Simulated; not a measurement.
# CaO (Fm-3m): Cu_Ca, q = 0

Aim: the structure, spin and electronic states of Cu_Ca in CaO (Fm-3m) with charge 0. The model is a cell of 54 host atoms with 1 Ca taken out and 1 Cu put in.

Calculated with an electronic-structure code; plane-wave PAW DFT, r2SCAN; relaxation and single points of a defect supercell.

### 1. Set-up

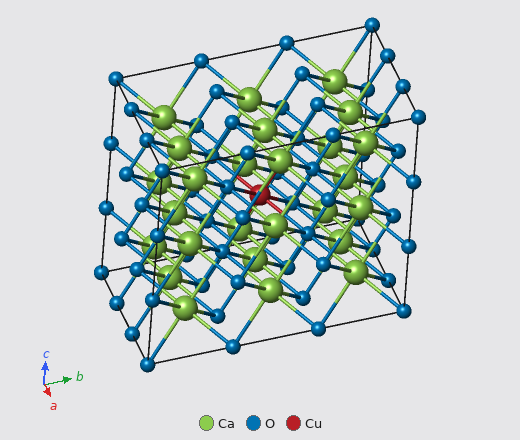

The cell as given, slightly off an axis (calcium green, oxygen blue, copper red). Bonds to atoms that aren't drawn are left out. Some periodic images of atoms are drawn too.

The cell holds 54 atoms: 26 Ca, 27 O and 1 Cu. Cell: a = 10.173 Å, b = 10.173 Å, c = 10.173 Å, α = 60.0°, β = 60.0°, γ = 60.0°. It derives from CaO (space group Fm-3m). Nearest the centre at fractional (0.667, 0.667, 0.333): Cu51 at 0.00 Å, O28 at 2.40 Å, O44 at 2.40 Å, O32 at 2.40 Å, O34 at 2.40 Å, O46 at 2.40 Å, O50 at 2.40 Å, Ca21 at 3.39 Å.

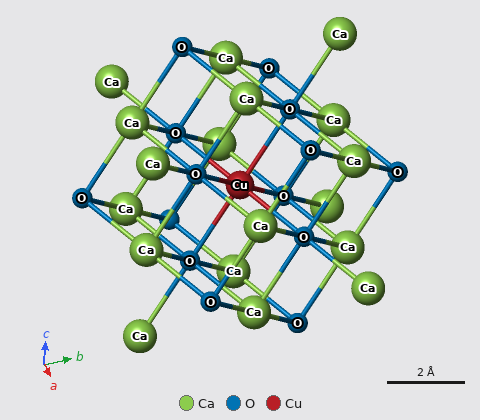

The atoms within 5 Å of the centre.

Screening for the image-charge correction: ε∞ = 3.85, ε0 = 16.67, computed on the host (DFPT, PBEsol, on the r2SCAN cell), and a cell off the functional's own equilibrium shifts the ionic part.

The cell's shortest repeat is 10.2 Å.

Spin is on, and the cell's moment is fixed at 1 μB.

### 2. Relaxing the atoms, r2SCAN

Random displacements of about 0.05 Å break the site symmetry at the start, so that the relaxation can reach a distorted minimum if there is one. Forces are taken at one point at (¼, ¼, ¼). The electron count is odd, so at least one spin is unpaired; this run locks the moment at 1 μB.

q0_M1.relax/input.yaml reads:

```yaml
crystal:
  lattice:
    - [0.0, 7.19307716, 7.19307716]
    - [7.19307716, 0.0, 7.19307716]
    - [7.19307716, 7.19307716, 0.0]
  atoms:
    - { symbol: Ca, position: [0.0, 0.0, 0.0] }
    - { symbol: O, position: [0.16666667, 0.16666667, 0.16666667] }
    - { symbol: Ca, position: [0.0, 0.0, 0.33333333] }
    - { symbol: O, position: [0.16666667, 0.16666667, 0.5] }
    - { symbol: Ca, position: [0.0, 0.0, 0.66666667] }
    - { symbol: O, position: [0.16666667, 0.16666667, 0.83333333] }
    - { symbol: Ca, position: [0.0, 0.33333333, 0.0] }
    - { symbol: O, position: [0.16666667, 0.5, 0.16666667] }
    - { symbol: Ca, position: [0.0, 0.33333333, 0.33333333] }
    - { symbol: O, position: [0.16666667, 0.5, 0.5] }
    - { symbol: Ca, position: [0.0, 0.33333333, 0.66666667] }
    - { symbol: O, position: [0.16666667, 0.5, 0.83333333] }
    - { symbol: Ca, position: [0.0, 0.66666667, 0.0] }
    - { symbol: O, position: [0.16666667, 0.83333333, 0.16666667] }
    - { symbol: Ca, position: [0.0, 0.66666667, 0.33333333] }
    - { symbol: O, position: [0.16666667, 0.83333333, 0.5] }
    - { symbol: Ca, position: [0.0, 0.66666667, 0.66666667] }
    - { symbol: O, position: [0.16666667, 0.83333333, 0.83333333] }
    - { symbol: Ca, position: [0.33333333, 0.0, 0.0] }
    - { symbol: O, position: [0.5, 0.16666667, 0.16666667] }
    - { symbol: Ca, position: [0.33333333, 0.0, 0.33333333] }
    - { symbol: O, position: [0.5, 0.16666667, 0.5] }
    - { symbol: Ca, position: [0.33333333, 0.0, 0.66666667] }
    - { symbol: O, position: [0.5, 0.16666667, 0.83333333] }
    - { symbol: Ca, position: [0.33333333, 0.33333333, 0.0] }
    - { symbol: O, position: [0.5, 0.5, 0.16666667] }
    - { symbol: Ca, position: [0.33333333, 0.33333333, 0.33333333] }
    - { symbol: O, position: [0.5, 0.5, 0.5] }
    - { symbol: Ca, position: [0.33333333, 0.33333333, 0.66666667] }
    - { symbol: O, position: [0.5, 0.5, 0.83333333] }
    - { symbol: Ca, position: [0.33333333, 0.66666667, 0.0] }
    - { symbol: O, position: [0.5, 0.83333333, 0.16666667] }
    - { symbol: Ca, position: [0.33333333, 0.66666667, 0.33333333] }
    - { symbol: O, position: [0.5, 0.83333333, 0.5] }
    - { symbol: Ca, position: [0.33333333, 0.66666667, 0.66666667] }
    - { symbol: O, position: [0.5, 0.83333333, 0.83333333] }
    - { symbol: Ca, position: [0.66666667, 0.0, 0.0] }
    - { symbol: O, position: [0.83333333, 0.16666667, 0.16666667] }
    - { symbol: Ca, position: [0.66666667, 0.0, 0.33333333] }
    - { symbol: O, position: [0.83333333, 0.16666667, 0.5] }
    - { symbol: Ca, position: [0.66666667, 0.0, 0.66666667] }
    - { symbol: O, position: [0.83333333, 0.16666667, 0.83333333] }
    - { symbol: Ca, position: [0.66666667, 0.33333333, 0.0] }
    - { symbol: O, position: [0.83333333, 0.5, 0.16666667] }
    - { symbol: Ca, position: [0.66666667, 0.33333333, 0.33333333] }
    - { symbol: O, position: [0.83333333, 0.5, 0.5] }
    - { symbol: Ca, position: [0.66666667, 0.33333333, 0.66666667] }
    - { symbol: O, position: [0.83333333, 0.5, 0.83333333] }
    - { symbol: Ca, position: [0.66666667, 0.66666667, 0.0] }
    - { symbol: O, position: [0.83333333, 0.83333333, 0.16666667] }
    - { symbol: Cu, position: [0.66666667, 0.66666667, 0.33333333], spin: 1.0 }
    - { symbol: O, position: [0.83333333, 0.83333333, 0.5] }
    - { symbol: Ca, position: [0.66666667, 0.66666667, 0.66666667] }
    - { symbol: O, position: [0.83333333, 0.83333333, 0.83333333] }
  host:
    repeats: [3, 3, 3]
    atoms:
      - { symbol: Ca, position: [0.0, 0.0, 0.0] }
      - { symbol: O, position: [0.5, 0.5, 0.5] }
basis:
  ecutwfc: 500
  xc_grid: 2
hamiltonian:
  xc: r2scan
  pseudopotentials: { kind: paw, paw: { folder: soft_1 } }
kpoints:
  mp_grid: { grid: [1, 1, 1], shift: [0.25, 0.25, 0.25] }
magnetization:
  spin_polarized: true
  initial_magnetization: 1
  spin_locking: { lock_magnetization: hard }
scf:
  occupations: { method: fixed }
  max_iter: 100
output:
  forces: true
  charged_corrections:
    epsilon: 3.85
    static_epsilon: 16.67
    defect_position: [0.666667, 0.666667, 0.333333]
relax:
  f_tol: 0.02
  max_steps: 80
  random_displacement: { amplitude: 0.05, seed: 3158 }
checkpoint:
  write: "../q0_M1.relax.run"
  compress: false
  write_wavefunctions: true
  write_every: 100000
```

Command:

```console
$ dft run input.yaml --threads 8 --pin off --max-ram 15073MiB --backend cpu --events-out ev --progress --plain --runs-dir out
```

Numbers of over 12 decimals in the logs are rounded to 6 here.

Output:

```text
[... repeated set-up lines and file paths are left out, and long positions are rounded to six places ...]
Warning: This run holds its total moment fixed (magnetization.spin_locking.lock_magnetization: hard) and mixes its density by anderson or broyden (scf.mixing.algorithm, typed or taken by auto). [...]
Engine: dft, aarch64-unknown-linux-gnu
Pseudopotentials: kind: paw
Pseudopotential: Ca, paw, valence charge 10, recommended cutoff 500 eV (meta_gga), soft_1/Ca.paw
Pseudopotential: O, paw, valence charge 6, recommended cutoff 500 eV (meta_gga), soft_1/O.paw
Pseudopotential: Cu, paw, valence charge 19, recommended cutoff 500 eV (meta_gga), soft_1/Cu.paw
Functional definition: r2SCAN
  parameter k0 = 0.174
  parameter k1 = 0.065
  parameter a1 = 4.9479
  exchange = r2scan_x(k0 = k0, k1 = k1, a1 = a1)
  correlation = r2scan_c
Crystal: 54 atoms, lattice volume = 744.345 Å³
Basis set: ecut = 500 eV, 18883 PW (Γ), exchange–correlation on 150×150×150 points (8 copies of the dense FFT grid, shifted against one another)
Bands: 275, of which v1, the nominal top of the filled ones, is band 221 counted from 1 (220 counted from 0)
Symmetry: 1 space group operations
k-points: 1
Non-local potential: Ca, projectors of the file, l = 0: 3, l = 1: 2, l = 2: 2
Non-local potential: O, projectors of the file, l = 0: 2, l = 1: 2, l = 2: 1
Non-local potential: Cu, projectors of the file, l = 0: 3, l = 1: 2, l = 2: 3, l = 3: 1
PAW form: soft (Blöchl's): semilocal exchange-correlation on the pseudo side does not see the compensation charge
PAW frozen core: Ca, regenerated for the run's functional (the file was generated under x = pbe(κ = 0.804, μ = 0.219515), c = pbe(β = 0.066725))
PAW frozen core: O, regenerated for the run's functional (the file was generated under x = pbe(κ = 0.804, μ = 0.219515), c = pbe(β = 0.066725))
PAW frozen core: Cu, regenerated for the run's functional (the file was generated under x = pbe(κ = 0.804, μ = 0.219515), c = pbe(β = 0.066725))
PAW one-centre angular grid: Ca, 302 points (default); XC on 160 Gauss nodes
PAW one-centre angular grid: O, 302 points (default); XC on 160 Gauss nodes
PAW one-centre angular grid: Cu, 590 points (default); XC on 160 Gauss nodes
Initial density: superposition of atomic densities (chi_scale 0.1, normalization cell, long waves kept (reshape's long-wave potential 0.31 eV rms))
Starting moments: Σ|m| = 1 μB on 1 of 54 sites
Initial wavefunctions: pseudopotential atomic-orbital guess
Functional: x = r2scan, c = r2scan; τ floored in thin density (d = 2e-4 eV/Å³)
SCF iter   1: F=—  HF=-69492.373676 eV  |F-HF|=—  |Δ(HF+E_count)|=         —  Δρ=2.06e-1 (↑2.06e-1 ↓1.70e-1)  dr2=1.27e3  dr2_τ=1.46e0  dr2_m=2.36e0  M=1.000 μB ∫|m|=1.026 μB  β_m=1.20  ethr=3.10e-3  ⟨swp⟩=8.0  Hψ=2946  notcnv=0  defer=98
preconditioner: auto → Resta (q_TF=auto, 2.500 Å⁻¹)  ε∞=3.2  [insulator: Δε(μ)=0.038 eV  Ē_g=17.906 eV  n_scr=180 (ndim 8)  ℏωp=26.6 eV  f_vac=0.000  ε∞_Penn≈3.2]
spin=Collinear: Resta preconditioning applied to the charge; magnetization (m = ρ↑ − ρ↓) channel mixes plain (no charge-response kernel on spin).
SCF iter   2: F=—  HF=-69525.769687 eV  |F-HF|=—  |Δ(HF+E_count)|=    3.34e1  Δρ=9.51e-2 (↑9.51e-2 ↓8.98e-2)  dr2=1.80e2  dr2_τ=2.13e0  dr2_m=1.35e-1  M=1.000 μB ∫|m|=1.117 μB  β_m=1.20  ethr=3.10e-3  ⟨swp⟩=7.5  Hψ=3158  notcnv=0  defer=106  κ⁻¹=1.0e0(r=1)
SCF iter   3: F=—  HF=-69463.231252 eV  |F-HF|=—  |Δ(HF+E_count)|=    6.25e1  Δρ=6.12e-2 (↑6.12e-2 ↓6.00e-2)  dr2=7.89e1  dr2_τ=1.46e-1  dr2_m=1.43e-2  M=1.000 μB ∫|m|=1.149 μB  β_m=1.20  ethr=3.10e-3  ⟨swp⟩=5.5  Hψ=1999  notcnv=0  defer=104  κ⁻¹=2.3e-3(r=2)
SCF iter   4: F=—  HF=-69442.173830 eV  |F-HF|=—  |Δ(HF+E_count)|=    2.11e1  Δρ=1.68e-2 (↑1.68e-2 ↓1.52e-2)  dr2=4.23e0  dr2_τ=1.03e-1  dr2_m=8.28e-1  M=1.000 μB ∫|m|=1.330 μB  β_m=1.20  ethr=3.10e-3  ⟨swp⟩=6.5  Hψ=1611  notcnv=0  defer=102  κ⁻¹=1.2e-3(r=3)
SCF iter   5: F=—  HF=-69442.573960 eV  |F-HF|=—  |Δ(HF+E_count)|=   4.00e-1  Δρ=8.77e-3 (↑8.77e-3 ↓8.56e-3)  dr2=2.10e0  dr2_τ=3.24e-2  dr2_m=2.25e-2  M=1.000 μB ∫|m|=1.281 μB  β_m=1.20  ethr=9.60e-4  ⟨swp⟩=2.5  Hψ=1042  notcnv=0  defer=104  κ⁻¹=2.6e-4(r=4)
SCF iter   6: F=—  HF=-69442.477156 eV  |F-HF|=—  |Δ(HF+E_count)|=   9.68e-2  Δρ=4.94e-3 (↑4.78e-3 ↓4.94e-3)  dr2=4.24e-1  dr2_τ=7.85e-3  dr2_m=3.96e-2  M=1.000 μB ∫|m|=1.233 μB  β_m=1.20  ethr=4.75e-4  ⟨swp⟩=4.0  Hψ=1050  notcnv=0  defer=105  κ⁻¹=5.7e-5(r=5)
SCF iter   7: F=—  HF=-69442.844371 eV  |F-HF|=—  |Δ(HF+E_count)|=   3.67e-1  Δρ=8.17e-3 (↑3.30e-3 ↓8.17e-3)  dr2=6.76e-1  dr2_τ=1.91e-3  dr2_m=5.11e-2  M=1.000 μB ∫|m|=1.222 μB  β_m=1.20  ethr=9.62e-5  ⟨swp⟩=4.5  Hψ=996  notcnv=0  defer=104  κ⁻¹=2.7e-5(r=6)
SCF iter   8: F=—  HF=-69442.823605 eV  |F-HF|=—  |Δ(HF+E_count)|=   2.08e-2  Δρ=3.74e-3 (↑2.76e-3 ↓3.74e-3)  dr2=2.29e-1  dr2_τ=9.97e-4  dr2_m=3.00e-3  M=1.000 μB ∫|m|=1.193 μB  β_m=1.20  ethr=9.62e-5  ⟨swp⟩=2.5  Hψ=968  notcnv=0  defer=105  κ⁻¹=3.8e-6(r=7)
SCF iter   9: F=—  HF=-69442.887332 eV  |F-HF|=—  |Δ(HF+E_count)|=   6.37e-2  Δρ=1.20e-3 (↑1.20e-3 ↓1.07e-3)  dr2=2.33e-2  dr2_τ=5.05e-4  dr2_m=9.72e-4  M=1.000 μB ∫|m|=1.165 μB  β_m=1.20  ethr=5.19e-5  ⟨swp⟩=3.5  Hψ=977  notcnv=0  defer=105  κ⁻¹=5.7e-7(r=8)
SCF iter  10: F=—  HF=-69442.889540 eV  |F-HF|=—  |Δ(HF+E_count)|=   2.21e-3  Δρ=1.02e-3 (↑6.39e-4 ↓1.02e-3)  dr2=1.22e-2  dr2_τ=5.97e-5  dr2_m=4.79e-4  M=1.000 μB ∫|m|=1.169 μB  β_m=1.20  ethr=5.27e-6  ⟨swp⟩=3.5  Hψ=1050  notcnv=0  defer=105  κ⁻¹=9.7e-6(r=8)
SCF iter  11: F=—  HF=-69442.888327 eV  |F-HF|=—  |Δ(HF+E_count)|=   1.21e-3  Δρ=5.10e-4 (↑4.03e-4 ↓5.10e-4)  dr2=2.11e-3  dr2_τ=2.01e-5  dr2_m=3.78e-5  M=1.000 μB ∫|m|=1.168 μB  β_m=1.20  ethr=2.76e-6  ⟨swp⟩=2.5  Hψ=901  notcnv=0  defer=105  κ⁻¹=4.8e-6(r=8)
SCF iter  12: F=—  HF=-69442.891903 eV  |F-HF|=—  |Δ(HF+E_count)|=   3.58e-3  Δρ=3.35e-4 (↑2.56e-4 ↓3.35e-4)  dr2=8.83e-4  dr2_τ=8.49e-6  dr2_m=3.03e-5  M=1.000 μB ∫|m|=1.168 μB  β_m=1.20  ethr=4.78e-7  ⟨swp⟩=3.0  Hψ=1032  notcnv=0  defer=105  κ⁻¹=7.0e-5(r=8)
SCF iter  13: F=—  HF=-69442.892882 eV  |F-HF|=—  |Δ(HF+E_count)|=   9.79e-4  Δρ=2.50e-4 (↑1.50e-4 ↓2.50e-4)  dr2=7.65e-4  dr2_τ=3.72e-6  dr2_m=3.78e-5  M=1.000 μB ∫|m|=1.167 μB  β_m=1.20  ethr=2.00e-7  ⟨swp⟩=3.0  Hψ=1067  notcnv=0  defer=105  κ⁻¹=3.1e-5(r=8)
SCF iter  14: F=—  HF=-69442.892812 eV  |F-HF|=—  |Δ(HF+E_count)|=   7.01e-5  Δρ=7.64e-5 (↑4.23e-5 ↓7.64e-5)  dr2=6.28e-5  dr2_τ=8.93e-7  dr2_m=4.72e-6  M=1.000 μB ∫|m|=1.168 μB  β_m=1.20  ethr=1.74e-7  ⟨swp⟩=2.0  Hψ=897  notcnv=0  defer=105  κ⁻¹=2.5e-5(r=8)
[...]
relax step   6: F+E_penalty+E_count = -69443.76145098 eV  Δ(F+E_penalty+E_count) = -1.724e-2 eV  max|allowed force component| = 6.505e-2 eV/Å  Δτ_max = 0.0789 Å  (7 SCF iters, dr2 threshold 1.22e-5 eV, accepted)
relax step   7: F+E_penalty+E_count = -69443.76436889 eV  Δ(F+E_penalty+E_count) = -2.918e-3 eV  max|allowed force component| = 2.743e-2 eV/Å  Δτ_max = 0.0244 Å  (8 SCF iters, dr2 threshold 5.06e-7 eV, accepted)
SCF iter   1: F=—  HF=-69443.762548 eV  |F-HF|=—  |Δ(HF+E_count)|=         —  Δρ=3.52e-4 (↑2.09e-4 ↓3.52e-4)  dr2=1.08e-3  dr2_τ=3.82e-3  dr2_m=1.05e-4  M=1.000 μB ∫|m|=1.141 μB  β_m=1.20  ethr=2.52e-6  ⟨swp⟩=5.0  Hψ=996  notcnv=0  defer=105
SCF iter   2: F=—  HF=-69443.763298 eV  |F-HF|=—  |Δ(HF+E_count)|=   7.50e-4  Δρ=1.79e-4 (↑1.79e-4 ↓1.72e-4)  dr2=4.65e-4  dr2_τ=1.25e-5  dr2_m=6.94e-7  M=1.000 μB ∫|m|=1.141 μB  β_m=1.20  ethr=2.45e-7  ⟨swp⟩=2.0  Hψ=1035  notcnv=0  defer=105  κ⁻¹=1.0e0(r=1)
SCF iter   3: F=—  HF=-69443.763339 eV  |F-HF|=—  |Δ(HF+E_count)|=   4.12e-5  Δρ=1.16e-4 (↑1.13e-4 ↓1.16e-4)  dr2=1.97e-4  dr2_τ=4.89e-6  dr2_m=3.07e-7  M=1.000 μB ∫|m|=1.141 μB  β_m=1.20  ethr=1.06e-7  ⟨swp⟩=2.0  Hψ=678  notcnv=0  defer=94  κ⁻¹=1.6e-2(r=2)
SCF iter   4: F=—  HF=-69443.763381 eV  |F-HF|=—  |Δ(HF+E_count)|=   4.17e-5  Δρ=3.00e-5 (↑3.00e-5 ↓2.93e-5)  dr2=1.82e-5  dr2_τ=3.84e-7  dr2_m=4.28e-7  M=1.000 μB ∫|m|=1.141 μB  β_m=1.20  ethr=4.48e-8  ⟨swp⟩=2.0  Hψ=897  notcnv=0  defer=94  κ⁻¹=2.1e-3(r=3)
SCF iter   5: F=—  HF=-69443.764820 eV  |F-HF|=—  |Δ(HF+E_count)|=   1.44e-3  Δρ=1.48e-5 (↑1.38e-5 ↓1.48e-5)  dr2=4.26e-6  dr2_τ=7.72e-8  dr2_m=1.37e-7  M=1.000 μB ∫|m|=1.141 μB  β_m=1.20  ethr=4.12e-9  ⟨swp⟩=2.0  Hψ=897  notcnv=0  defer=94  κ⁻¹=8.7e-4(r=4)
SCF iter   6: F=—  HF=-69443.764821 eV  |F-HF|=—  |Δ(HF+E_count)|=   6.91e-7  Δρ=8.89e-6 (↑8.89e-6 ↓8.89e-6)  dr2=1.34e-6  dr2_τ=3.25e-8  dr2_m=3.62e-9  M=1.000 μB ∫|m|=1.141 μB  β_m=1.20  ethr=9.67e-10  ⟨swp⟩=2.0  Hψ=897  notcnv=0  defer=94  κ⁻¹=1.5e-4(r=5)
SCF iter   7: F=—  HF=-69443.764821 eV  |F-HF|=—  |Δ(HF+E_count)|=   5.49e-7  Δρ=4.05e-6 (↑3.71e-6 ↓4.05e-6)  dr2=1.61e-7  dr2_τ=6.49e-9  dr2_m=2.41e-9  M=1.000 μB ∫|m|=1.141 μB  β_m=1.20  ethr=3.04e-10  ⟨swp⟩=2.0  Hψ=867  notcnv=0  defer=94  κ⁻¹=3.0e-5(r=6)
SCF iter   8: F=-69443.764821 eV  HF=-69443.764821 eV  |F-HF|=3.52e-8  |Δ(HF+E_count)|=   1.14e-7  Δρ=2.34e-6 (↑2.20e-6 ↓2.34e-6)  dr2=5.20e-8  dr2_τ=1.88e-9  dr2_m=4.72e-10  M=1.000 μB ∫|m|=1.141 μB  ethr=2.27e-11  ⟨swp⟩=3.0  Hψ=1440  notcnv=0
SCF 8 converged in 8 iterations: F = -69443.764821 eV  dr2 = 5.20e-8
relax step   8: F+E_penalty+E_count = -69443.76482121 eV  Δ(F+E_penalty+E_count) = -4.523e-4 eV  max|allowed force component| = 1.021e-2 eV/Å  Δτ_max = 0.0111 Å  (8 SCF iters, accepted)
NSCF: frozen V_eff on 1 k-points
the band table was solved once a step of the walk had ended and its energy, with any forces and stress, was formed, with the checks that follow a solve (2499 applications of the Hamiltonian). They found nothing against the state; [...]
iter 1 solved again at ethr=1.18e-11 eV; its pass at ethr=3.10e-3 eV (dr2=5.19e-8 eV) is discarded
SCF iter   1: F=—  HF=-69443.764821 eV  |F-HF|=—  |Δ(HF+E_count)|=         —  Δρ=2.34e-6 (↑2.20e-6 ↓2.34e-6)  dr2=5.20e-8  dr2_τ=1.88e-9  dr2_m=4.72e-10  M=1.000 μB ∫|m|=1.141 μB  β_m=1.20  ethr=1.18e-11  ⟨swp⟩=1.0  Hψ=1532  notcnv=0
SCF iter   2: F=-69443.764821 eV  HF=-69443.764821 eV  |F-HF|=2.56e-8  |Δ(HF+E_count)|=   1.64e-8  Δρ=1.70e-6 (↑1.63e-6 ↓1.70e-6)  dr2=2.79e-8  dr2_τ=1.00e-9  dr2_m=8.39e-11  M=1.000 μB ∫|m|=1.141 μB  ethr=1.18e-11  ⟨swp⟩=3.0  Hψ=1136  notcnv=0
SCF 9 converged in 2 iterations: F = -69443.764821 eV  dr2 = 2.79e-8
NSCF: frozen V_eff on 1 k-points
the band table was solved once a step of the walk had ended and its energy, with any forces and stress, was formed, with the checks that follow a solve (1742 applications of the Hamiltonian). They found nothing against the state; [...]
SCF converged after 2 iterations
Stability not checked: this state was not tested for a lower state beside it, because the mixer in use, unlike msr1, does not test its closes by its own steps (another_mixer; see scf.mixing.algorithm and scf.lower_state_search)
Magnetization: 1.0000 μB (221.0000 up, 220.0000 down)
Absolute magnetization: 1.1371 μB (∫|ρ↑−ρ↓|, with the PAW one-centre terms)
Spin contamination: 0.0022 ħ² per cell (⟨S²⟩ above its minimum at these occupations)
Per-site moments (μB) at R_I (Å): [(0.00134917, 0.977339), (-0.000160837, 0.986728), (-9.426434215296125e-6, 0.987592), [... 51 left out ...]
Free energy (F): -69443.764821 eV
Harris-Foulkes:  -69443.764821 eV  (|F-HF|=2.56e-8)
Internal energy: -69443.764821 eV  (E = F + TS)
E sigma→0 (E₀):  -69443.764821 eV
Fermi energy:    8.031977 (↑ 7.612265, ↓ 8.031977) eV
--- Per-component energies (eV) ---
  E_band       = -3485.941331
  E_kinetic    = 11509.464776
  E_local      = -29863.164209  (includes V_loc(G=0)·N_el)
  E_nonlocal   = 4622.855437
  E_hartree    = 10586.472165
  E_xc         = -5333.840253
  E_vxc        = -7598.003280  (∫ρ·V_xc dr)
  E_paw        = -28921.595214  (= ΣΔE_a)
  E_vpaw       = -3797.263762  (= ΣTr[D̂ρ^β])
  E_aug_tail   = 0.007675  (compensation charges beyond the density's cutoff)
  E_vtau       = 467.217473  (kinetic-family band-sum trace: ∫τ·v_τ [+ j·A + Jᵃ·Aᵃ] dr)
  E_ewald      = -32037.064377
  E_core_change = -6.900821  (= ΣΔE_core)
  E_smearing   = -0.000000  (= −TS)
  E_closure    = -0.000000  (closes the sum)
  Σ components = -69443.764821   (vs F -69443.764821, Δ=0.00e0)
--- Forces (eV/Å), atoms counted from 1 ---
  atom   1  Ca    -0.00004388    -0.00057022    -0.00324095
  atom   2  O      0.00019542    -0.00065632    -0.00191845
  [... 25 atoms left out ...]
  atom  28  O      0.00168936    -0.00085413    -0.00755965
  [... 3 atoms left out ...]
  atom  32  O      0.00189340     0.00562149    -0.00280449
  atom  33  Ca     0.00116871    -0.00280677     0.00398886
  atom  34  O      0.00304193    -0.00080892     0.00030521
  atom  35  Ca     0.00132791     0.00008885    -0.00103370
  [... 8 atoms left out ...]
  atom  44  O     -0.00628478     0.00058158     0.00082493
  atom  45  Ca     0.00061318     0.00128379    -0.00243586
  atom  46  O      0.00092188    -0.00552762    -0.00472212
  [... 3 atoms left out ...]
  atom  50  O      0.00206093    -0.00155370     0.00152561
  atom  51  Cu    -0.00009448    -0.00255375     0.00599399
  [... 3 atoms left out ...]
  max |Σ_I F_I| component: 2.26e-2 eV/Å
--- Band table (eV) ---
  k-point 0 ↑: bands = ["-108.2917", "-65.0221", "-63.6454", "-63.6125", [... 267 left out ...] "15.7381", "15.8042", "15.8085", "15.8112"]
  k-point 0 ↓: bands = ["-107.1270", "-63.0328", "-62.9559", "-62.9494", [... 267 left out ...] "15.7453", "15.8097", "15.8101", "15.8156"]
--- Relaxed structure (8 steps of the walk, 7 accepted, 0 SCFs on fresh bases) ---
  F+E_penalty+E_count = -69443.76482121 eV   max|allowed force component| = 1.021e-2 eV/Å
  atoms:
    - { symbol: Ca, position: [0.001212, 0.001725, -0.001532] }
    - { symbol: O, position: [0.166032, 0.166848, 0.166292] }
    [... 25 atoms left out ...]
    - { symbol: O, position: [0.522396, 0.522777, 0.477331] }
    [... 3 atoms left out ...]
    - { symbol: O, position: [0.495397, 0.837452, 0.162512] }
    - { symbol: Ca, position: [0.336739, 0.669678, 0.330428] }
    - { symbol: O, position: [0.496112, 0.836798, 0.503771] }
    - { symbol: Ca, position: [0.336783, 0.669601, 0.662907] }
    [... 8 atoms left out ...]
    - { symbol: O, position: [0.836138, 0.496671, 0.163332] }
    - { symbol: Ca, position: [0.669074, 0.337254, 0.330520] }
    - { symbol: O, position: [0.836929, 0.496063, 0.504305] }
    [... 3 atoms left out ...]
    - { symbol: O, position: [0.810206, 0.810566, 0.189582] }
    - { symbol: Cu, position: [0.666434, 0.666380, 0.333609] }
    [... 3 atoms left out ...]
```

Run time: 2.7 min. Hardware: 8 threads of Arm Neoverse V2, shared host; peak memory 3.4 GiB.

(Continued in part 2 of 2.)

[Logs are printed without paths, hosts, clocks, repeated set-up lines and the standing remarks that a program may print on its own settings, such as how far it seeks lower states.]

[Hosts, paths, dates, database ids (printed as entryN), source tags and the programs' standing remarks are cut or masked in the printed files.]

[A defect's name tells the site on which it was built; relaxed atoms can leave that site.]

[For some hosts the program warned that the k-mesh of the response run may be too coarse for force constants and the static dielectric constant; such warnings are not shown here.]
